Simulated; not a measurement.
# KSrRe4: one candidate of a structure search, part 4 of 4

Aim: relax a trial structure of KSrRe4 and see where it ends.

DFT PBE, scalar-relativistic, plane waves, PAW. The steps go on from the part before.

**5. Relaxation on the finer mesh**

The end of the coarse run is made exact in the group found at a tolerance of 0.06 Å and reduced to its primitive cell.

Contents of input.yaml:

```yaml
crystal:
  lattice:
    - [4.1929041793, 0.0, 0.0]
    - [0.0, 4.1929041793, 0.0]
    - [0.0, 0.0, 7.8919044131]
  atoms:
    - { symbol: K, position: [0.5, 0.5, 0.5] }
    - { symbol: Sr, position: [0.0, 0.0, 0.0] }
    - { symbol: Re, position: [0.0, 0.0, 0.6377921613] }
    - { symbol: Re, position: [0.5, 0.5, 0.1407929248] }
    - { symbol: Re, position: [0.5, 0.5, 0.8592070752] }
    - { symbol: Re, position: [0.0, 0.0, 0.3622078387] }
basis:
  ecutwfc: 420
kpoints:
  mp_grid: { grid: [10, 10, 6] }
hamiltonian:
  xc: pbe
scf:
  occupations: { method: gaussian, width: 0.1 }
output:
  forces: true
  stress: true
  eigenvalues: true
  write_density: true
  write_potential: true
  elf: true
  volumetric_format: npy
relax:
  adjacent_minimum: "off"
  f_tol: 0.01
  max_steps: 80
  cell: { stress_tol: 0.05 }
```

Run with:

```bash
dft run input.yaml --threads 1 --pin off --max-ram 2560MiB --backend cpu --events-out ev --progress --plain --runs-dir out
```

Output:

```text
Warning: RAYON_NUM_THREADS=1 ignored (pool sized by the plan → 1); use --threads N
Engine: dft, x86_64-unknown-linux-gnu
Pseudopotentials: kind: paw
Pseudopotential: K, paw, valence charge 9, recommended cutoff 420 eV (normal), K.paw
Pseudopotential: Sr, paw, valence charge 10, recommended cutoff 420 eV (normal), Sr.paw
Pseudopotential: Re, paw, valence charge 15, recommended cutoff 420 eV (normal), Re.paw
Functional definition: PBE
  parameter kappa = 0.804
  parameter beta = 0.06672455060314922
  exchange = pbe_x(kappa = kappa, mu = beta*pi^2/3)
  correlation = pbe_c(beta = beta)
Crystal: 6 atoms, lattice volume = 138.743 Å³
Basis set: ecut = 420 eV, 2687 PW (Γ), exchange–correlation on 60×60×108 points (8 copies of the dense FFT grid, shifted against one another)
Bands: 48, of which v1, the nominal top of the filled ones, is band 40 counted from 1 (39 counted from 0)
Symmetry: 16 space group operations
Space group: P4/mmm (ITA 123), of the structure as read, at distance tolerance 5.2e-5 Å
k-points: 84 of 600
Non-local potential: K, projectors of the file, l = 0: 3, l = 1: 2, l = 2: 2
Non-local potential: Sr, projectors of the file, l = 0: 3, l = 1: 2, l = 2: 2
Non-local potential: Re, projectors of the file, l = 0: 3, l = 1: 2, l = 2: 2, l = 3: 1
PAW form: soft (Blöchl's): semilocal exchange-correlation on the pseudo side does not see the compensation charge
PAW one-centre angular grid: K, 110 points (default); XC on 64 Gauss nodes
PAW one-centre angular grid: Sr, 110 points (default); XC on 64 Gauss nodes
PAW one-centre angular grid: Re, 590 points (default); XC on 64 Gauss nodes
Initial density: superposition of atomic densities (neutral atoms: chi_scale 0, normalization atom), corrected by the library's trained network
Initial wavefunctions: pseudopotential atomic-orbital guess
Functional: x = pbe(κ = 0.804, μ = 0.2195149727645171), c = pbe(β = 0.06672455060314922)
SCF iter   1: F=—  HF=-48541.357090 eV  |F-HF|=—  |Δ(HF+E_count)|=         —  Δρ=1.00e-2  dr2=1.22e-1  ethr=1.77e-3  ⟨swp⟩=6.1  Hψ=15599  notcnv=0
preconditioner: auto → Kerker (q_TF=auto, 2.484 Å⁻¹)  [metal: Δε(μ)=0.005 eV  Ē_g=7.065 eV  σ=0.100 eV  W_gap=0.03  n_scr=38 (ndim 8)  ℏωp=20.7 eV  f_vac=0.000  D(μ)=5.04/eV (n_scr^D=38)]
SCF iter   2: F=—  HF=-48541.346315 eV  |F-HF|=—  |Δ(HF+E_count)|=   1.08e-2  Δρ=5.93e-3  dr2=4.92e-2  ethr=1.55e-4  ⟨swp⟩=1.5  Hψ=4811  notcnv=0  defer=1
SCF iter   3: F=—  HF=-48541.338505 eV  |F-HF|=—  |Δ(HF+E_count)|=   7.81e-3  Δρ=9.20e-4  dr2=1.44e-3  ethr=6.23e-5  ⟨swp⟩=2.0  Hψ=5780  notcnv=0  defer=1
SCF iter   4: F=—  HF=-48541.338386 eV  |F-HF|=—  |Δ(HF+E_count)|=   1.19e-4  Δρ=3.32e-4  dr2=2.96e-4  ethr=1.83e-6  ⟨swp⟩=2.8  Hψ=6996  notcnv=0  defer=1
SCF iter   5: F=—  HF=-48541.338348 eV  |F-HF|=—  |Δ(HF+E_count)|=   3.79e-5  Δρ=9.69e-5  dr2=3.76e-5  ethr=3.75e-7  ⟨swp⟩=2.0  Hψ=4996  notcnv=0  defer=1
SCF iter   6: F=—  HF=-48541.338332 eV  |F-HF|=—  |Δ(HF+E_count)|=   1.65e-5  Δρ=3.02e-5  dr2=3.63e-6  ethr=4.76e-8  ⟨swp⟩=2.1  Hψ=5047  notcnv=0  defer=63
SCF iter   7: F=—  HF=-48541.338331 eV  |F-HF|=—  |Δ(HF+E_count)|=   5.25e-7  Δρ=9.00e-6  dr2=3.73e-7  ethr=4.59e-9  ⟨swp⟩=2.0  Hψ=5395  notcnv=0  defer=65
SCF iter   8: F=-48541.338331 eV  HF=-48541.338331 eV  |F-HF|=1.08e-8  |Δ(HF+E_count)|=   1.26e-8  Δρ=2.64e-6  dr2=1.83e-8  ethr=1.27e-10  ⟨swp⟩=14.0  Hψ=28098  notcnv=0
SCF 1 converged in 8 iterations: F = -48541.338331 eV  dr2 = 1.83e-8
relax step   1: F+E_penalty+E_count = -48541.33833111 eV  Δ(F+E_penalty+E_count) = +0.000e0 eV  max|allowed force component| = 2.802e-2 eV/Å  Δτ_max = 0.0000 Å  P = -0.030 GPa  Ω = 138.743 Å³  (8 SCF iters, dr2 threshold 1.00e-7 eV, accepted)
Crystal: 6 atoms, lattice volume = 138.311 Å³
Basis set: ecut = 420 eV, 2683 PW (Γ), exchange–correlation on 60×60×108 points (8 copies of the dense FFT grid, shifted against one another)
Initial density: handed on by an earlier stage of this run
Initial wavefunctions: those handed on with the density
iter 1 solved again at ethr=9.61e-7 eV; its pass at ethr=3.10e-3 eV (dr2=7.59e-4 eV) is discarded
SCF iter   1: F=—  HF=-48541.338646 eV  |F-HF|=—  |Δ(HF+E_count)|=         —  Δρ=6.54e-4  dr2=7.77e-4  ethr=9.61e-7  ⟨swp⟩=3.0  Hψ=19596  notcnv=0
preconditioner: auto → Kerker (q_TF=auto, 2.485 Å⁻¹)  [metal: Δε(μ)=0.006 eV  Ē_g=7.021 eV  σ=0.100 eV  W_gap=0.03  n_scr=38 (ndim 8)  ℏωp=20.7 eV  f_vac=0.000  D(μ)=5.09/eV (n_scr^D=38)]
SCF iter   2: F=—  HF=-48541.338511 eV  |F-HF|=—  |Δ(HF+E_count)|=   1.35e-4  Δρ=3.66e-4  dr2=2.94e-4  ethr=9.61e-7  ⟨swp⟩=1.0  Hψ=4032  notcnv=0
SCF iter   3: F=—  HF=-48541.338425 eV  |F-HF|=—  |Δ(HF+E_count)|=   8.53e-5  Δρ=5.75e-5  dr2=6.99e-6  ethr=3.72e-7  ⟨swp⟩=2.0  Hψ=5338  notcnv=0
SCF iter   4: F=—  HF=-48541.338403 eV  |F-HF|=—  |Δ(HF+E_count)|=   2.24e-5  Δρ=1.41e-5  dr2=2.47e-7  ethr=8.84e-9  ⟨swp⟩=2.0  Hψ=6002  notcnv=0
iter 5 did not close the SCF: its close was put off for the readings that it lacked (scf_convergence_deferred on its scf_iter line)
SCF iter   5: F=-48541.338403 eV  HF=-48541.338403 eV  |F-HF|=9.90e-10  |Δ(HF+E_count)|=   4.76e-8  Δρ=3.49e-6  dr2=2.12e-8  ethr=3.13e-10  ⟨swp⟩=2.1  Hψ=5266  notcnv=0
SCF iter   6: F=-48541.338403 eV  HF=-48541.338403 eV  |F-HF|=1.06e-9  |Δ(HF+E_count)|=   4.13e-9  Δρ=1.05e-6  dr2=2.61e-9  ethr=2.68e-11  ⟨swp⟩=6.5  Hψ=24424  notcnv=0
SCF 2 converged in 6 iterations: F = -48541.338403 eV  dr2 = 2.61e-9
relax step   2: F+E_penalty+E_count = -48541.33840313 eV  Δ(F+E_penalty+E_count) = -7.202e-5 eV  max|allowed force component| = 5.522e-2 eV/Å  Δτ_max = 0.0035 Å  P = +0.191 GPa  Ω = 138.311 Å³  energy of the carried Pulay correction = +1.635e-4 eV  (6 SCF iters, dr2 threshold 2.88e-7 eV, rejected (line search))
Crystal: 6 atoms, lattice volume = 138.671 Å³
iter 1 solved again at ethr=3.96e-7 eV; its pass at ethr=3.10e-3 eV (dr2=3.13e-4 eV) is discarded
SCF iter   1: F=—  HF=-48541.339039 eV  |F-HF|=—  |Δ(HF+E_count)|=         —  Δρ=3.93e-4  dr2=3.13e-4  ethr=3.96e-7  ⟨swp⟩=3.0  Hψ=19334  notcnv=0
preconditioner: auto → Kerker (q_TF=auto, 2.484 Å⁻¹)  [metal: Δε(μ)=0.006 eV  Ē_g=7.014 eV  σ=0.100 eV  W_gap=0.03  n_scr=38 (ndim 8)  ℏωp=20.7 eV  f_vac=0.000  D(μ)=5.09/eV (n_scr^D=38)]
SCF iter   2: F=—  HF=-48541.338986 eV  |F-HF|=—  |Δ(HF+E_count)|=   5.31e-5  Δρ=2.21e-4  dr2=1.18e-4  ethr=3.96e-7  ⟨swp⟩=1.0  Hψ=4032  notcnv=0
SCF iter   3: F=—  HF=-48541.338954 eV  |F-HF|=—  |Δ(HF+E_count)|=   3.21e-5  Δρ=3.49e-5  dr2=2.83e-6  ethr=1.50e-7  ⟨swp⟩=2.0  Hψ=5337  notcnv=0
SCF iter   4: F=—  HF=-48541.338935 eV  |F-HF|=—  |Δ(HF+E_count)|=   1.87e-5  Δρ=8.57e-6  dr2=8.83e-8  ethr=3.58e-9  ⟨swp⟩=2.0  Hψ=6005  notcnv=0
SCF iter   5: F=—  HF=-48541.338935 eV  |F-HF|=—  |Δ(HF+E_count)|=   1.77e-8  Δρ=2.18e-6  dr2=7.72e-9  ethr=1.12e-10  ⟨swp⟩=2.0  Hψ=5292  notcnv=0
SCF iter   6: F=—  HF=-48541.338935 eV  |F-HF|=—  |Δ(HF+E_count)|=   1.83e-9  Δρ=6.13e-7  dr2=5.80e-10  ethr=9.77e-12  ⟨swp⟩=2.2  Hψ=5132  notcnv=0
SCF iter   7: F=-48541.338935 eV  HF=-48541.338935 eV  |F-HF|=1.46e-11  |Δ(HF+E_count)|=  1.46e-10  Δρ=1.48e-7  dr2=3.28e-11  ethr=1.00e-12  ⟨swp⟩=7.0  Hψ=20244  notcnv=0
SCF 3 converged in 7 iterations: F = -48541.338935 eV  dr2 = 3.28e-11
relax step   3: F+E_penalty+E_count = -48541.33893495 eV  Δ(F+E_penalty+E_count) = -6.038e-4 eV  max|allowed force component| = 7.896e-3 eV/Å  Δτ_max = 0.0015 Å  P = -0.008 GPa  Ω = 138.671 Å³  energy of the carried Pulay correction = +2.722e-5 eV  (7 SCF iters, accepted)
Crystal: 6 atoms, lattice volume = 138.661 Å³
iter 1 solved again at ethr=1.06e-8 eV; its pass at ethr=3.10e-3 eV (dr2=8.37e-6 eV) is discarded
SCF iter   1: F=—  HF=-48541.338988 eV  |F-HF|=—  |Δ(HF+E_count)|=         —  Δρ=7.75e-5  dr2=8.62e-6  ethr=1.06e-8  ⟨swp⟩=3.1  Hψ=18789  notcnv=0
preconditioner: auto → Kerker (q_TF=auto, 2.484 Å⁻¹)  [metal: Δε(μ)=0.008 eV  Ē_g=7.017 eV  σ=0.100 eV  W_gap=0.04  n_scr=38 (ndim 8)  ℏωp=20.7 eV  f_vac=0.000  D(μ)=5.09/eV (n_scr^D=38)]
SCF iter   2: F=—  HF=-48541.338967 eV  |F-HF|=—  |Δ(HF+E_count)|=   2.10e-5  Δρ=4.17e-5  dr2=3.12e-6  ethr=1.06e-8  ⟨swp⟩=2.0  Hψ=4497  notcnv=0
SCF iter   3: F=—  HF=-48541.338966 eV  |F-HF|=—  |Δ(HF+E_count)|=   9.27e-7  Δρ=6.15e-6  dr2=1.05e-7  ethr=3.95e-9  ⟨swp⟩=2.0  Hψ=5327  notcnv=0
iter 4 did not close the SCF: its close was put off for the readings that it lacked (scf_convergence_deferred on its scf_iter line)
SCF iter   4: F=-48541.338966 eV  HF=-48541.338966 eV  |F-HF|=1.88e-9  |Δ(HF+E_count)|=   2.57e-8  Δρ=1.98e-6  dr2=7.04e-9  ethr=1.33e-10  ⟨swp⟩=2.0  Hψ=5877  notcnv=0
iter 5 did not close the SCF: its close was put off for the readings that it lacked (scf_convergence_deferred on its scf_iter line)
SCF iter   5: F=-48541.338966 eV  HF=-48541.338966 eV  |F-HF|=1.46e-10  |Δ(HF+E_count)|=  2.91e-10  Δρ=4.76e-7  dr2=4.88e-10  ethr=8.91e-12  ⟨swp⟩=2.0  Hψ=5493  notcnv=0
SCF iter   6: F=-48541.338966 eV  HF=-48541.338966 eV  |F-HF|=1.46e-11  |Δ(HF+E_count)|=  1.46e-11  Δρ=1.33e-7  dr2=6.34e-11  ethr=1.00e-12  ⟨swp⟩=5.7  Hψ=20671  notcnv=0
SCF 4 converged in 6 iterations: F = -48541.338966 eV  dr2 = 6.34e-11
relax step   4: F+E_penalty+E_count = -48541.33896575 eV  Δ(F+E_penalty+E_count) = -3.080e-5 eV  max|allowed force component| = 7.980e-4 eV/Å  Δτ_max = 0.0005 Å  P = +0.003 GPa  Ω = 138.661 Å³  energy of the carried Pulay correction = +3.116e-5 eV  (6 SCF iters, dr2 threshold 9.31e-9 eV, accepted)
Initial wavefunctions: pseudopotential atomic-orbital guess (no wavefunctions were taken with the density)
iter 1 solved again at ethr=1.13e-6 eV; its pass at ethr=3.10e-3 eV (dr2=8.89e-4 eV) is discarded
SCF iter   1: F=—  HF=-48541.338956 eV  |F-HF|=—  |Δ(HF+E_count)|=         —  Δρ=8.35e-6  dr2=8.25e-8  ethr=1.13e-6  ⟨swp⟩=3.0  Hψ=25792  notcnv=0
eigensolver tolerance schedule: the retry pair's looser diagonalisation over-reported the residual by 10785.13 of it (diagonalisation noise at an unbounded share of the residual, at the tolerance the schedule requests for it); recorded, not acted on — ethr = c·dr2/N_el stays at c = 1.0e-1
preconditioner: auto → Kerker (q_TF=auto, 2.484 Å⁻¹)  [metal: Δε(μ)=0.008 eV  Ē_g=7.016 eV  σ=0.100 eV  W_gap=0.05  n_scr=38 (ndim 8)  ℏωp=20.7 eV  f_vac=0.000  D(μ)=5.09/eV (n_scr^D=38)]
SCF iter   2: F=—  HF=-48541.338937 eV  |F-HF|=—  |Δ(HF+E_count)|=   1.87e-5  Δρ=4.86e-6  dr2=2.12e-8  ethr=1.04e-10  ⟨swp⟩=3.8  Hψ=10939  notcnv=0
SCF iter   3: F=—  HF=-48541.338937 eV  |F-HF|=—  |Δ(HF+E_count)|=   1.96e-8  Δρ=3.07e-6  dr2=6.95e-9  ethr=2.68e-11  ⟨swp⟩=1.0  Hψ=4032  notcnv=0
iter 4 did not close the SCF: its close was put off for the readings that it lacked (scf_convergence_deferred on its scf_iter line)
SCF iter   4: F=-48541.338937 eV  HF=-48541.338937 eV  |F-HF|=1.46e-11  |Δ(HF+E_count)|=   1.52e-8  Δρ=1.91e-7  dr2=2.65e-11  ethr=8.80e-12  ⟨swp⟩=1.2  Hψ=4054  notcnv=0
iter 5 did not close the SCF: its close was put off for the readings that it lacked (scf_convergence_deferred on its scf_iter line)
SCF iter   5: F=-48541.338937 eV  HF=-48541.338937 eV  |F-HF|=0.00e0  |Δ(HF+E_count)|=  2.18e-11  Δρ=5.97e-8  dr2=1.72e-11  ethr=1.00e-12  ⟨swp⟩=1.1  Hψ=4042  notcnv=0
iter 6 did not close the SCF: its close was put off for the readings that it lacked (scf_convergence_deferred on its scf_iter line)
SCF iter   6: F=-48541.338937 eV  HF=-48541.338937 eV  |F-HF|=0.00e0  |Δ(HF+E_count)|=  1.46e-11  Δρ=2.49e-8  dr2=2.01e-12  ethr=1.00e-12  ⟨swp⟩=1.0  Hψ=4032  notcnv=0
iter 7 did not close the SCF: its close was put off for the readings that it lacked (scf_convergence_deferred on its scf_iter line)
SCF iter   7: F=-48541.338937 eV  HF=-48541.338937 eV  |F-HF|=7.28e-12  |Δ(HF+E_count)|=    0.00e0  Δρ=1.83e-8  dr2=1.43e-12  ethr=1.00e-12  ⟨swp⟩=1.0  Hψ=4032  notcnv=0
SCF iter   8: F=-48541.338937 eV  HF=-48541.338937 eV  |F-HF|=7.28e-12  |Δ(HF+E_count)|=  7.28e-12  Δρ=6.15e-9  dr2=1.74e-13  ethr=1.00e-12  ⟨swp⟩=4.0  Hψ=14801  notcnv=0
SCF 5 converged in 8 iterations: F = -48541.338937 eV  dr2 = 1.74e-13
relax step   5: F+E_penalty+E_count = -48541.33893696 eV  Δ(F+E_penalty+E_count) = +2.879e-5 eV  max|allowed force component| = 8.063e-4 eV/Å  Δτ_max = 0.0000 Å  P = +0.004 GPa  Ω = 138.661 Å³  stress off target by 6.32e-3 GPa  SCF on the basis re-selected at this cell (its energy is not comparable with the rows above)  (8 SCF iters)
basis re-selected at this cell: Δ(F+E_penalty+E_count) = +2.879e-5 eV, ΔP = +0.000 GPa vs the last step (what re-selecting the basis moved, of the pressure what is left beyond the Pulay correction that the steps carried, after the strain that the cell walked since its last selection, with what the two solves' SCF thresholds leave and, on support functions, any second-order correction that the steps lacked; it is no measure of the basis error at this ecutwfc). This SCF's stress stands 6.32e-3 GPa from its target on what of the cell is left free (relax.cell.stress_tol is 5.00e-2 GPa) and its largest allowed force component is 8.06e-4 eV/Å (relax.f_tol is 1.00e-2 eV/Å): within both
SCF converged after 8 iterations
Free energy (F): -48541.338937 eV
Harris-Foulkes:  -48541.338937 eV  (|F-HF|=7.28e-12)
Internal energy: -48541.313492 eV  (E = F + TS)
E sigma→0 (E₀):  -48541.326215 eV
Entropy (-TS):   -0.025445 eV (-4.241 meV/atom)
Fermi energy:    12.764069 eV
--- Per-component energies (eV) ---
  E_band       = -1002.402716
  E_kinetic    = 2649.485306
  E_local      = -6307.941692  (includes V_loc(G=0)·N_el)
  E_nonlocal   = 433.771371
  E_hartree    = 2198.892467
  E_xc         = -1910.234023
  E_vxc        = -1525.280306  (∫ρ·V_xc dr)
  E_paw        = -38118.643485  (= ΣΔE_a)
  E_vpaw       = -650.222022  (= ΣTr[D̂ρ^β])
  E_aug_tail   = -0.000309  (compensation charges beyond the density's cutoff)
  E_ewald      = -7486.643128
  E_smearing   = -0.025445  (= −TS)
  E_closure    = 0.000000  (closes the sum)
  Σ components = -48541.338937   (vs F -48541.338937, Δ=0.00e0)
--- Forces (eV/Å), atoms counted from 1 ---
  atom   1  K     -0.00000000    -0.00000000    -0.00000000
  atom   2  Sr    -0.00000000     0.00000000     0.00000000
  atom   3  Re    -0.00000000     0.00000000    -0.00080626
  atom   4  Re    -0.00000000     0.00000000    -0.00078590
  atom   5  Re     0.00000000     0.00000000     0.00078590
  atom   6  Re     0.00000000     0.00000000     0.00080626
  max |Σ_I F_I| component: 3.47e-18 eV/Å
--- Stress (GPa, compression-positive) ---
        0.002182      -0.000000      -0.000000
       -0.000000       0.002182       0.000000
       -0.000000       0.000000       0.006317
  P = ⅓ Tr σ = 0.0036 GPa (0.036 kbar)
--- Band table (eV; the first three rows and the last of 84) ---
  k-point 0: bands = ["-67.1563", "-67.0959", "-66.8624", "-66.8594", "-30.3967", "-30.1424", "-28.9421", "-28.9421", "-28.8795", "-28.8795", "-28.6486", "-28.6486", "-28.6121", "-28.6121", "-28.2216", "-28.1330", "-21.1530", "-16.7508", "-3.7077", "-3.2078", "-3.2078", "-0.7843", "-0.2780", "-0.2780", "6.8766", "8.8511", "9.6677", "9.7643", "9.7733", "9.7733", "9.8795", "10.0929", "10.3605", "10.3605", "10.8696", "11.2480", "11.4684", "12.1716", "12.2994", "12.7736", "12.7736", "13.3540", "13.4494", "13.9669", "14.6593", "14.6593", "15.2859", "15.8872"]
  k-point 1: bands = ["-67.1563", "-67.0959", "-66.8622", "-66.8596", "-30.3964", "-30.1425", "-28.9411", "-28.9411", "-28.8811", "-28.8811", "-28.6458", "-28.6458", "-28.6143", "-28.6143", "-28.2213", "-28.1337", "-21.1524", "-16.7505", "-3.7147", "-3.2078", "-3.2078", "-0.7935", "-0.2779", "-0.2779", "6.9989", "8.9661", "9.1378", "9.7844", "9.7844", "9.8086", "9.9126", "10.2875", "10.2875", "10.6696", "10.9080", "10.9093", "11.8438", "11.8614", "12.6372", "12.9559", "12.9559", "13.2413", "13.3648", "13.8980", "14.6248", "14.6248", "14.7551", "15.5234"]
  k-point 2: bands = ["-67.1563", "-67.0959", "-66.8617", "-66.8601", "-30.3960", "-30.1425", "-28.9389", "-28.9389", "-28.8845", "-28.8845", "-28.6385", "-28.6385", "-28.6204", "-28.6204", "-28.2207", "-28.1352", "-21.1513", "-16.7498", "-3.7285", "-3.2076", "-3.2076", "-0.8119", "-0.2776", "-0.2776", "7.3347", "8.4727", "9.3134", "9.8208", "9.8208", "9.8967", "9.9343", "10.1401", "10.1401", "10.5464", "11.0161", "11.4629", "11.5500", "12.3144", "12.9156", "13.0310", "13.1242", "13.4130", "13.4130", "13.7020", "13.9102", "14.4230", "14.4230", "14.8448"]
  k-point 83: bands = ["-67.1562", "-67.0958", "-66.8611", "-66.8606", "-30.3949", "-30.1414", "-28.9427", "-28.9427", "-28.8917", "-28.8917", "-28.6323", "-28.6323", "-28.6317", "-28.6317", "-28.2201", "-28.1356", "-21.1365", "-16.7338", "-3.6938", "-3.3637", "-3.3637", "-0.7725", "-0.4313", "-0.4313", "9.3164", "9.3665", "9.5166", "9.5166", "9.7224", "9.7224", "10.3903", "10.6420", "10.8650", "11.1215", "12.4053", "12.4053", "12.4127", "12.4127", "12.5032", "12.5247", "13.0913", "13.2268", "13.5831", "13.6410", "13.8262", "13.9576", "14.5945", "15.1630"]
--- Relaxed structure (4 steps of the walk, 3 accepted, 1 SCFs on fresh bases) ---
  F+E_penalty+E_count = -48541.33893696 eV   max|allowed force component| = 8.063e-4 eV/Å   (the final SCF, on the basis selected at the relaxed cell)
  cell:  # Å, volume = 138.6606 Å³
    - [4.1876198768174415, -3.899643156758287e-35, 0.0]
    - [-3.899643156758287e-35, 4.1876198768174415, 0.0]
    - [0.0, 0.0, 7.907126867765015]
  atoms:
    - { symbol: K, position: [0.49999999999999994, 0.49999999999999994, 0.5] }
    - { symbol: Sr, position: [-6.10048691314556e-36, 3.289478237480449e-37, 1.1448463680133254e-21] }
    - { symbol: Re, position: [2.260768679577472e-35, 1.4055043378325553e-36, 0.6375658308794364] }
    - { symbol: Re, position: [0.49999999999999994, 0.49999999999999994, 0.1405440026862462] }
    - { symbol: Re, position: [0.49999999999999994, 0.49999999999999994, 0.8594559973137538] }
    - { symbol: Re, position: [1.5789495539906156e-35, 1.4055043378325553e-36, 0.36243416912056375] }
```

Wall time 2.9 min (1 thread of Intel Xeon Platinum 8259CL at 2.50GHz (Skylake/Cascade Lake), shared host); peak memory 0.73 GiB.

The steps of the relaxation:

```csv
step,energy from step 1 (eV/cell),largest force component (eV/Å),pressure (GPa),volume (Å³)
1,0.0000,0.0280,-0.03,138.74
2,-0.0001,0.0552,0.19,138.31
3,-0.0006,0.0079,-0.01,138.67
4,-0.0006,0.0008,0.00,138.66
5,-0.0006,0.0008,0.00,138.66
```

Step 1 is the start. Step 5 repeats the geometry before it on a plane-wave basis chosen anew for that cell, so its energy need not be comparable with the rows above. Step 2 was tried and not accepted.

|  | before | after | change |
| --- | --- | --- | --- |
| a (Å) | 4.193 | 4.188 | -0.1 % |
| b (Å) | 4.193 | 4.188 | -0.1 % |
| c (Å) | 7.892 | 7.907 | +0.2 % |
| volume (Å³/atom) | 23.12 | 23.11 | -0.1 % |
| shortest distance (Å) | 2.175 | 2.176 | 0.0 % |
| space group (0.01 Å) | P4/mmm | P4/mmm | same |

Forces and stress were held to the start's 16 operations: a distortion of lower symmetry was not tested.

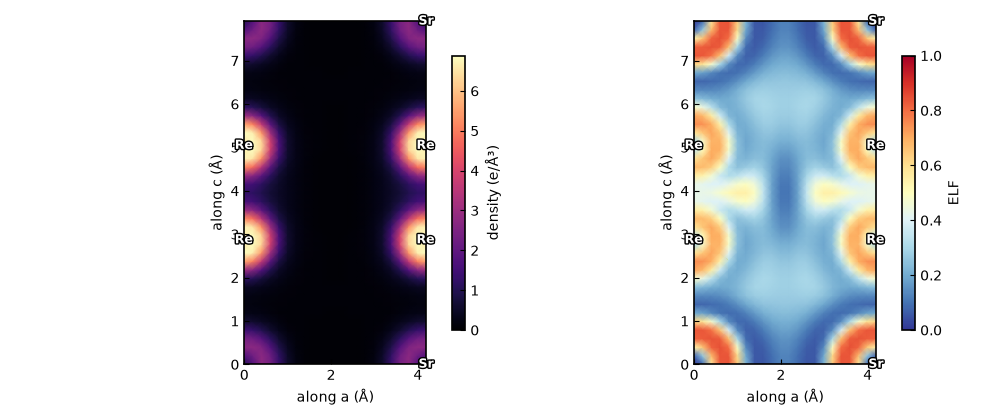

Density (left) and ELF (right) in a lattice plane of the grid's cell (edges 4.19 and 7.91 Å, at 0.000 of the third edge), which holds Sr and Re. Only atoms in the plane are labelled. Both are smooth fields of the valence electrons: close to the nuclei they are not physical.

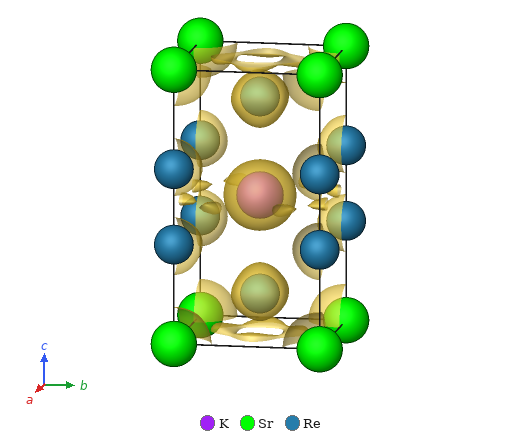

Surface of ELF = 0.50, drawn in one cell.

Maxima of ELF outside the ion cores: 0.56 between the atoms, 1.6 Å from Re.

**6. What came out**

This closing draws on all 4 parts. Changes of volume or cell count from the first structure of part 1.

| quantity | value |
| --- | --- |
| symmetry at the end (tolerance 0.05 Å) | space group P4/mmm (No. 123) |
| conventional cell | a = 4.188 Å, b = 4.188 Å, c = 7.907 Å, α = 90.00°, β = 90.00°, γ = 90.00° |
| volume | 23.11 Å³/atom |
| energy over the elements | +2.16 eV/atom |
| gap on the mesh | none (metal) |

In words: The space group P4/mmm (No. 123) is kept, and the volume per atom grows by 27.7 % from the first guess. The formation energy is positive, so the separate elements lie lower. No finished test with a distortion of lower symmetry is shown, so the end may be a saddle point. Spin-orbit coupling is left out for Re. Where forces pass 15 eV/Å atoms stand far too close, the PAW spheres overlap strongly and those numbers are rough. Other magnetic orders were not searched.
